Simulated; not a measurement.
# The crystal structure of GdBr₃

GdBr₃ (space group C2/m, No. 12); a = 7.222 Å, b = 12.473 Å, c = 7.045 Å and β = 109.3°. The picture shows the structure after relaxing cell and atoms with PBEsol.

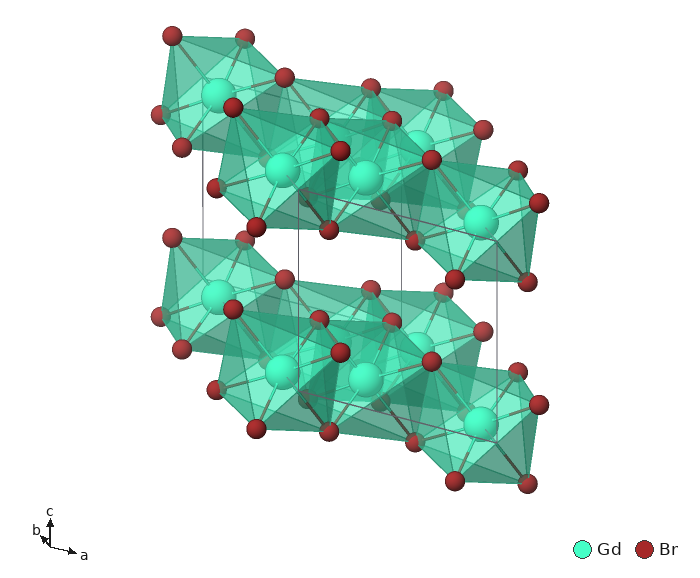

The Gd atoms sit inside the shaded polyhedra. The frame is the conventional cell. Atoms beyond the cell are drawn where they complete the neighbours of those inside.

Each Gd has six Br neighbours, 2.81 Å away, at the corners of an octahedron. The GdBr₆ octahedra share edges with one another. Each Br is bound to two Gd. The bonds drawn link the atoms into layers; none run from one layer to the next.

With 4 formula units in a cell of 599.0 Å³ the density is 4.40 g/cm³. The run says nothing on whether this crystal structure is the stable one.

The run (cell relaxation, PBEsol, spin-polarised, GdBr3, 8 atoms, k-mesh 5×5×4, cutoff 420 eV) took 2.1 min on 4 threads of Arm Neoverse V2, shared host.
